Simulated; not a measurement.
Single-point calculation of Li$_{7}$NbO$_{6}$

Li$_{7}$NbO$_{6}$ (P1, 14 atoms in the cell), computed with DFT r2SCAN, scalar-relativistic, plane waves, PAW, no spin polarisation.

The structure derives from a Materials Project entry. Figures and captions count atoms from 1; the log counts them from 0 in places.

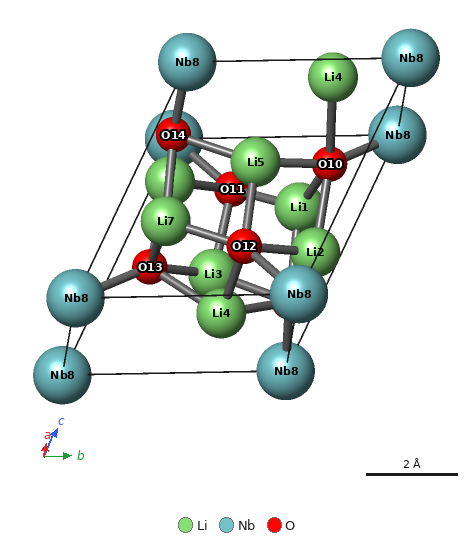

The structure (ball-and-stick view of the cell of the calculation, set on other vectors, seen at an oblique angle; atoms are numbered from 1 in the order of the input).

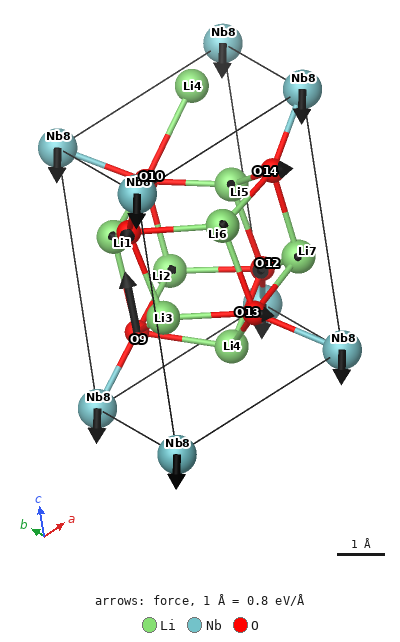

Forces on the atoms as black arrows (ball-and-stick view of the cell of the calculation, set on other vectors, seen slightly off an axis; atoms are numbered from 1 in the order of the input); the smallest are left out. The largest act on O9 (1.07 eV/Å); Nb8 (0.61 eV/Å); O10 (0.47 eV/Å); O14 (0.39 eV/Å), among others. The geometry is not a stationary point of this energy.

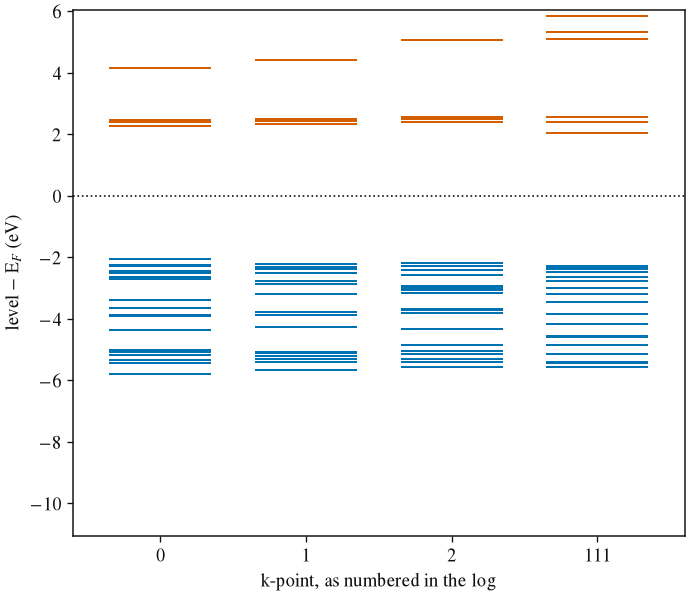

Kohn–Sham levels near the Fermi level (dotted) at the few k-points that the log prints; levels within 0.02 eV of each other stand side by side. Among these points the highest filled and lowest empty levels are 4.12 eV apart, which is the gap on the mesh.

The input that produced these results follows, with the program's output.

Input file:
```yaml
crystal:
  lattice:
    - [-2.8051687724, 4.8586948376, 0.0]
    - [-5.6103375448, 0.0, 0.0]
    - [-2.8051687724, 1.6195649459, 4.9247496334]
  atoms:
    - { symbol: Li, position: [0.876253, 0.50657, 0.342709] }
    - { symbol: Li, position: [0.510724, 0.764399, 0.65636] }
    - { symbol: Li, position: [0.764399, 0.068517, 0.65636] }
    - { symbol: Li, position: [0.345374, 0.345374, 0.963878] }
    - { symbol: Li, position: [0.274468, 0.876253, 0.342709] }
    - { symbol: Li, position: [0.50657, 0.274468, 0.342709] }
    - { symbol: Li, position: [0.068517, 0.510724, 0.65636] }
    - { symbol: Nb, position: [0.999788, 0.999788, 0.000636] }
    - { symbol: O, position: [0.7590501996, 0.3505101996, 0.7848354012] }
    - { symbol: O, position: [0.624281, 0.928402, 0.242634] }
    - { symbol: O, position: [0.928402, 0.204683, 0.242634] }
    - { symbol: O, position: [0.115757, 0.769203, 0.754377] }
    - { symbol: O, position: [0.360663, 0.115757, 0.754377] }
    - { symbol: O, position: [0.204683, 0.624281, 0.242634] }
basis:
  ecutwfc: 500
  fft_grid_basis: typed
kpoints:
  mp_grid: { grid: [6, 6, 6] }
hamiltonian:
  xc: r2scan
  pseudopotentials: { kind: paw }
scf:
  occupations: { method: gaussian, width: 0.05 }
output:
  forces: true
  stress: true
  eigenvalues: true
  bader: true
  write_density: true
  volumetric_format: npy
```

Launch command:
```bash
dft run input.yaml --threads 4 --pin off --max-ram 8192MiB --backend cpu --events-out ev --progress --plain --runs-dir out
```

What the program printed:
```
Engine: dft, x86_64-unknown-linux-gnu
Pseudopotentials: kind: paw
Pseudopotential: Li, paw, valence charge 3, recommended cutoff 500 eV (meta_gga), Li.paw
Pseudopotential: Nb, paw, valence charge 13, recommended cutoff 500 eV (meta_gga), Nb.paw
Pseudopotential: O, paw, valence charge 6, recommended cutoff 500 eV (meta_gga), O.paw
Functional definition: r2SCAN
  parameter k0 = 0.174
  parameter k1 = 0.065
  parameter a1 = 4.9479
  exchange = r2scan_x(k0 = k0, k1 = k1, a1 = a1)
  correlation = r2scan_c
Crystal: 14 atoms, lattice volume = 134.243 Å³
Basis set: ecut = 500 eV, 3371 PW (Γ), exchange–correlation on 180×180×180 points (64 copies of the dense FFT grid, shifted against one another)
Bands: 49, of which v1, the nominal top of the filled ones, is band 35 counted from 1 (34 counted from 0)
Symmetry: 1 space group operations
Space group: P1 (ITA 1), of the structure as read, at distance tolerance 5.1e-5 Å
k-points: 112 of 216 (time reversal used)
Non-local potential: Li, projectors of the file, l = 0: 3, l = 1: 2, l = 2: 1
Non-local potential: Nb, projectors of the file, l = 0: 3, l = 1: 2, l = 2: 2, l = 3: 1
Non-local potential: O, projectors of the file, l = 0: 2, l = 1: 2, l = 2: 1
PAW form: soft (Blöchl's): semilocal exchange-correlation on the pseudo side does not see the compensation charge
PAW frozen core: Nb, regenerated for the run's functional (the file was generated under x = pbe(κ = 0.804, μ = 0.2195149727645171), c = pbe(β = 0.06672455060314922))
PAW frozen core: O, regenerated for the run's functional (the file was generated under x = pbe(κ = 0.804, μ = 0.2195149727645171), c = pbe(β = 0.06672455060314922))
PAW one-centre angular grid: Li, 302 points (default); XC on 327 of its mesh's 2665 points in the sphere
PAW one-centre angular grid: Nb, 590 points (default); XC on 160 Gauss nodes
PAW one-centre angular grid: O, 302 points (default); XC on 160 Gauss nodes
Initial density: superposition of atomic densities (neutral atoms: chi_scale 0, normalization atom), corrected by the library's trained network
Initial wavefunctions: pseudopotential atomic-orbital guess
Functional: x = r2scan, c = r2scan; τ floored in thin density (d = 2e-4 eV/Å³)
SCF iter   1: F=—  HF=-9427.493406 eV  |F-HF|=—  |Δ(HF+E_count)|=         —  Δρ=1.16e-2  dr2=2.84e-1  dr2_τ=4.40e-1  ethr=1.77e-3  ⟨swp⟩=5.9  Hψ=21703  notcnv=0  defer=272
preconditioner: auto → Resta (q_TF=auto, 2.448 Å⁻¹)  ε∞=3.4  [insulator: Δε(μ)=4.458 eV  Ē_g=14.448 eV  σ=0.050 eV  W_gap=1.00  n_scr=26 (ndim 8)  ℏωp=22.2 eV  f_vac=0.036  D(μ)=0.00/eV (n_scr^D=0)  ε∞_Penn≈3.4]
SCF iter   2: F=—  HF=-9427.769203 eV  |F-HF|=—  |Δ(HF+E_count)|=   2.76e-1  Δρ=5.85e-3  dr2=1.72e-2  dr2_τ=1.67e-2  ethr=4.06e-4  ⟨swp⟩=2.2  Hψ=9913  notcnv=0  defer=766
SCF iter   3: F=—  HF=-9427.769508 eV  |F-HF|=—  |Δ(HF+E_count)|=   3.05e-4  Δρ=2.57e-3  dr2=4.83e-3  dr2_τ=3.94e-4  ethr=2.46e-5  ⟨swp⟩=2.4  Hψ=7647  notcnv=0  defer=206
automatic band count: iteration 3 solves 44 bands in place of 49: the levels show a gap, and the empty bands left out lie too high to hold charge; the band table lists the bands solved (type scf.n_extra_bands for more)
SCF iter   4: F=—  HF=-9427.769420 eV  |F-HF|=—  |Δ(HF+E_count)|=   8.86e-5  Δρ=9.48e-4  dr2=4.64e-4  dr2_τ=1.00e-4  ethr=6.90e-6  ⟨swp⟩=2.5  Hψ=7380  notcnv=0  defer=206
SCF iter   5: F=—  HF=-9427.769401 eV  |F-HF|=—  |Δ(HF+E_count)|=   1.90e-5  Δρ=1.68e-4  dr2=2.33e-5  dr2_τ=2.73e-6  ethr=6.63e-7  ⟨swp⟩=2.1  Hψ=7731  notcnv=0  defer=206
SCF iter   6: F=—  HF=-9427.769510 eV  |F-HF|=—  |Δ(HF+E_count)|=   1.10e-4  Δρ=9.47e-5  dr2=1.02e-5  dr2_τ=1.36e-6  ethr=3.33e-8  ⟨swp⟩=2.0  Hψ=7362  notcnv=0  defer=206
SCF iter   7: F=—  HF=-9427.769509 eV  |F-HF|=—  |Δ(HF+E_count)|=   1.67e-6  Δρ=1.81e-5  dr2=5.05e-7  dr2_τ=5.63e-8  ethr=1.46e-8  ⟨swp⟩=2.0  Hψ=6819  notcnv=0  defer=206
SCF iter   8: F=-9427.769509 eV  HF=-9427.769509 eV  |F-HF|=4.24e-10  |Δ(HF+E_count)|=   2.45e-8  Δρ=3.92e-6  dr2=2.69e-8  dr2_τ=3.87e-9  ethr=1.43e-10  ⟨swp⟩=8.1  Hψ=18915  notcnv=0
SCF 1 converged in 8 iterations: F = -9427.769509 eV  dr2 = 2.69e-8
  greatest PAW one-centre occupation: 1.001 electrons in one spin orbital (limit 2), on the Nb atom at site 7 (counted from 0), in its partial waves of l = 0
SCF converged after 8 iterations
Free energy (F): -9427.769509 eV
Harris-Foulkes:  -9427.769509 eV  (|F-HF|=4.24e-10)
Internal energy: -9427.769509 eV  (E = F + TS)
E sigma→0 (E₀):  -9427.769509 eV
Fermi energy:    6.022342 eV
--- Per-component energies (eV) ---
  E_band       = -903.622350
  E_kinetic    = 1612.314996
  E_local      = -4308.996847  (includes V_loc(G=0)·N_el)
  E_nonlocal   = 164.658678
  E_hartree    = 1495.122444
  E_xc         = -690.924282
  E_vxc        = -987.681074  (∫ρ·V_xc dr)
  E_paw        = -4200.398100  (= ΣΔE_a)
  E_vpaw       = -438.017166  (= ΣTr[D̂ρ^β])
  E_aug_tail   = 0.005383  (compensation charges beyond the density's cutoff)
  E_vtau       = 63.848209  (kinetic-family band-sum trace: ∫τ·v_τ [+ j·A + Jᵃ·Aᵃ] dr)
  E_ewald      = -3499.167704
  E_core_change = -0.384076  (= ΣΔE_core)
  E_smearing   = -0.000000  (= −TS)
  E_closure    = 0.000000  (closes the sum)
  Σ components = -9427.769509   (vs F -9427.769509, Δ=0.00e0)
--- Forces (eV/Å), atoms counted from 1 ---
  atom   1  Li     0.04045376     0.06908762    -0.09388648
  atom   2  Li    -0.04084348    -0.13056399    -0.01174194
  atom   3  Li    -0.01382736     0.06043684    -0.00194947
  atom   4  Li     0.01526007    -0.03064330     0.04320117
  atom   5  Li    -0.09717781    -0.00645339    -0.00672353
  atom   6  Li     0.07618868    -0.06455450    -0.08312010
  atom   7  Li     0.05161997     0.07760518    -0.00263653
  atom   8  Nb     0.05046303     0.22337700     0.57005556
  atom   9  O     -0.13204456    -0.15892896    -1.05082239
  atom  10  O      0.04991594     0.43593950     0.16933689
  atom  11  O      0.24182660     0.16464589     0.05555641
  atom  12  O     -0.33294770     0.02855149     0.15126391
  atom  13  O      0.13058711    -0.29458121     0.14996282
  atom  14  O     -0.03947585    -0.37392047     0.11171022
  max |Σ_I F_I| component: 2.07e-4 eV/Å
--- Stress (GPa, compression-positive) ---
       -5.415626       0.323761       0.694573
        0.323760      -4.927564       1.114711
        0.694535       1.114681      -4.271472
  P = ⅓ Tr σ = -4.8716 GPa (-48.716 kbar)
--- Band table (eV; the first three rows and the last of 112) ---
  k-point 0: bands = ["-52.1377", "-40.5479", "-40.2614", "-40.2277", "-40.2212", "-40.1818", "-39.9004", "-39.8865", "-27.5612", "-27.5015", "-27.4991", "-13.3043", "-12.9523", "-12.8421", "-12.3643", "-12.3245", "-12.2843", "0.2378", "0.5896", "0.6852", "0.8331", "0.9573", "1.0154", "1.6770", "2.1046", "2.1582", "2.3696", "2.6361", "3.3183", "3.3851", "3.5243", "3.5955", "3.7407", "3.7625", "3.9632", "8.2993", "8.4225", "8.4828", "10.1838", "12.2984", "12.4237", "12.5930", "13.0368", "14.5484"]
  k-point 1: bands = ["-52.1378", "-40.5478", "-40.2617", "-40.2277", "-40.2212", "-40.1816", "-39.9004", "-39.8865", "-27.5612", "-27.5014", "-27.4991", "-13.2772", "-12.9437", "-12.8348", "-12.3730", "-12.3365", "-12.3163", "0.3594", "0.6285", "0.7228", "0.8286", "0.9177", "0.9523", "1.7651", "2.1439", "2.2318", "2.2575", "2.8233", "3.1507", "3.2386", "3.5076", "3.6397", "3.6640", "3.7257", "3.8171", "8.3507", "8.4472", "8.5239", "10.4369", "12.2988", "12.4083", "12.5974", "13.0655", "13.9310"]
  k-point 2: bands = ["-52.1377", "-40.5475", "-40.2624", "-40.2277", "-40.2213", "-40.1813", "-39.9004", "-39.8865", "-27.5611", "-27.5013", "-27.4991", "-13.2172", "-12.9216", "-12.8204", "-12.4303", "-12.3727", "-12.3385", "0.4565", "0.6370", "0.7270", "0.8950", "0.9945", "1.1706", "1.6868", "2.2216", "2.3038", "2.3557", "2.8786", "2.9695", "3.0169", "3.0989", "3.4525", "3.6067", "3.7473", "3.8278", "8.4367", "8.5162", "8.5721", "11.0841", "12.2840", "12.3603", "12.5818", "12.8619", "13.3990"]
  k-point 111: bands = ["-52.1377", "-40.5476", "-40.2517", "-40.2363", "-40.2264", "-40.1782", "-39.8996", "-39.8873", "-27.5612", "-27.5019", "-27.4992", "-13.2322", "-12.9166", "-12.7712", "-12.4822", "-12.3830", "-12.3129", "0.4705", "0.5940", "0.6349", "0.8707", "1.1730", "1.4217", "1.4789", "1.8410", "2.1955", "2.5719", "2.8301", "3.0428", "3.2675", "3.3824", "3.5335", "3.6352", "3.6918", "3.7285", "8.0814", "8.4103", "8.5794", "11.1318", "11.3546", "11.8777", "12.4394", "13.1716", "13.9261"]
--- Bader charges: 14 sites ---
  site symbol  charge [e]  shift [e]
     0     Li      0.8849     0.0008
     1     Li      0.8828     0.0007
     2     Li      0.8827     0.0008
     3     Li      0.9009     0.0007
     4     Li      0.8835     0.0008
     5     Li      0.8842     0.0008
     6     Li      0.8827     0.0008
     7     Nb      2.8080     0.0026
     8      O     -1.4844     0.0015
     9      O     -1.4923     0.0013
    10      O     -1.4947     0.0013
    11      O     -1.5202     0.0012
    12      O     -1.5200     0.0012
    13      O     -1.4981     0.0013
  estimated error of the sums over rays = 5.4e-4 e
```

Results in brief:

```json
{"quantity": "outcome", "value": "converged"}
{"quantity": "space group (tolerance 0.01 Å)", "value": "P1 (1)"}
{"quantity": "electrons treated", "value": "70"}
{"quantity": "free energy", "value": "−9427.7695 eV"}
{"quantity": "Fermi energy", "value": "6.022 eV"}
{"quantity": "gap on the k-point mesh", "value": "4.12 eV"}
{"quantity": "pressure", "value": "−4.87 GPa"}
{"quantity": "largest force (length of the vector)", "value": "1.071 eV/Å"}
{"quantity": "hardware", "value": "4 threads of Intel Xeon (Granite Rapids), 64 GiB of memory available, shared host"}
{"quantity": "wall time", "value": "41 s (CPU time 2.7 min)"}
{"quantity": "peak memory", "value": "1.2 GiB"}
```
